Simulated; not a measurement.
**CH3Cl3STi: single-point calculation**

System: CH3Cl3STi, SMILES C[S][Ti]([Cl])([Cl])[Cl].
Method: RHF-CCSD(T), frozen core/def2-SVP.

The geometry comes from this level: PBE0-D4/def2-TZVP.

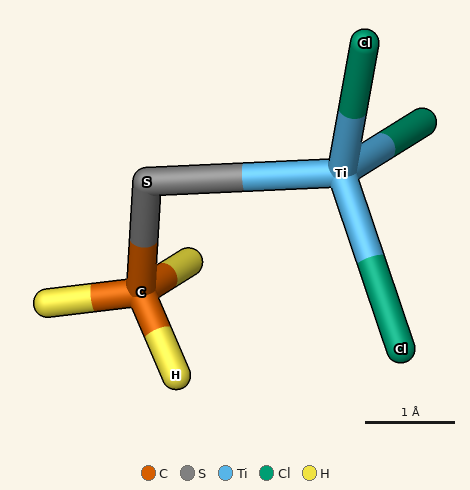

Figure 1. The structure (stick view, seen at a tilt). Sticks mark near contacts.

### Summary

```json
{"quantity": "outcome", "value": "converged"}
{"quantity": "total energy", "value": "−72508.8132 eV"}
{"quantity": "mean-field energy", "value": "−72479.0245 eV"}
{"quantity": "CCSD correlation", "value": "−28.2989 eV"}
{"quantity": "(T) correction", "value": "−1.4897 eV"}
{"quantity": "T1 diagnostic", "value": "0.023"}
{"quantity": "SCF solution under orbital rotations", "value": "stable"}
{"quantity": "hardware", "value": "8 threads of Arm Neoverse V2, 23 GiB of memory available, shared host"}
{"quantity": "wall time", "value": "9.5 s (CPU time 71 s)"}
{"quantity": "peak memory", "value": "0.82 GiB"}
```

### Input file
```yaml
crystal:
  periodic: [false, false, false]
  atoms:
    - {symbol: C, position_ang: [0.082486, -1.403722, 0.789636]}
    - {symbol: S, position_ang: [1.293175, -0.472131, -0.199849]}
    - {symbol: Ti, position_ang: [0.055703, 1.294096, -0.778849]}
    - {symbol: Cl, position_ang: [-1.683620, 0.549381, -1.865352]}
    - {symbol: Cl, position_ang: [1.370260, 2.524265, -1.985847]}
    - {symbol: Cl, position_ang: [-0.603776, 2.266391, 1.059732]}
    - {symbol: H, position_ang: [-0.244045, -0.815920, 1.646453]}
    - {symbol: H, position_ang: [-0.772959, -1.686737, 0.177792]}
    - {symbol: H, position_ang: [0.591278, -2.301822, 1.139282]}
basis:
  gaussian: {orbitals: def2-SVP}
correlation: {method: ccsd_t}
```

Command:
```bash
dft run in.yaml --threads 8 --pin off --events-out ev --progress --plain --max-ram 18278MiB
```

### Log
```
Functional definition: HF
  name "HF"
  cite "Fock, Z. Phys. 61, 126 (1930) doi:10.1007/BF01340294"
  parent pbe
  exchange = exact_x
  correlation = 0
1289 factors; integrals over basis functions are off by at most 1.1e-3 eV
mean field evaluation 1: about -72471.6792 eV, gradient 4.4e1 eV
mean field evaluation 2: about -72471.8148 eV, gradient 4.4e1 eV
mean field evaluation 4: about -72478.7017 eV, gradient 9.6e0 eV
mean field evaluation 8: about -72479.0201 eV, gradient 4.7e-1 eV
mean field evaluation 16: about -72471.6792 eV, gradient 4.4e1 eV
mean field -72479.02454647 eV, -2663.5550240354 hartree, gradient 1.8e-6 eV, S^2 0.000000; 0 other end points of the search recorded, 0 dependent functions left out
26 core orbitals not correlated: weight in the atoms' cores, before any rotation towards them, 1.000 or more for the frozen orbitals, at most 0.000 for the correlated occupied ones
reference -72479.02454647 eV, -2663.5550240354 hartree; 23, 23 occupied and 83, 83 virtual orbitals, 1289 factors
second order -27.39957097 eV of doubles, -0.00000000 eV of singles
cycle   1  -26.73951745 eV  change    6.6e-1 eV  update   3.2e-1
cycle   2  -28.03143669 eV  change    -1.3e0 eV  update   2.8e-1
cycle   3  -28.29156280 eV  change   -2.6e-1 eV  update   5.7e-2
cycle   4  -28.31035001 eV  change   -1.9e-2 eV  update   2.0e-2
cycle   5  -28.30222896 eV  change    8.1e-3 eV  update   1.2e-2
cycle   6  -28.29865988 eV  change    3.6e-3 eV  update   5.8e-3
cycle   7  -28.29763923 eV  change    1.0e-3 eV  update   3.5e-3
cycle   8  -28.29776797 eV  change   -1.3e-4 eV  update   1.7e-3
cycle   9  -28.29880082 eV  change   -1.0e-3 eV  update   7.7e-4
cycle  10  -28.29952695 eV  change   -7.3e-4 eV  update   3.6e-4
cycle  11  -28.29919123 eV  change    3.4e-4 eV  update   2.2e-4
cycle  12  -28.29888802 eV  change    3.0e-4 eV  update   1.1e-4
cycle  13  -28.29903588 eV  change   -1.5e-4 eV  update   4.2e-5
cycle  14  -28.29893517 eV  change    1.0e-4 eV  update   3.2e-5
cycle  15  -28.29893251 eV  change    2.7e-6 eV  update   1.1e-5
```

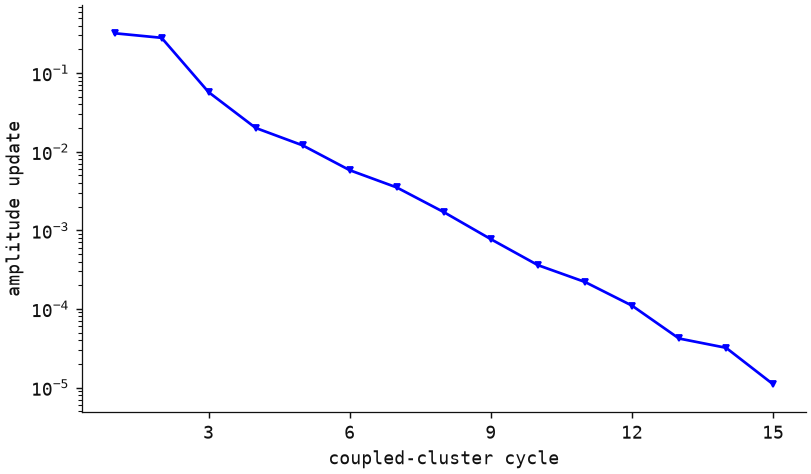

Figure 2. Convergence of the coupled-cluster equations: amplitude update against the coupled-cluster cycle. The residual falls at every step.

```
perturbative correction -1.48967712 eV, -0.0547446244 hartree
Total energy: -72508.81315609 eV, -2664.6497352477 hartree
```
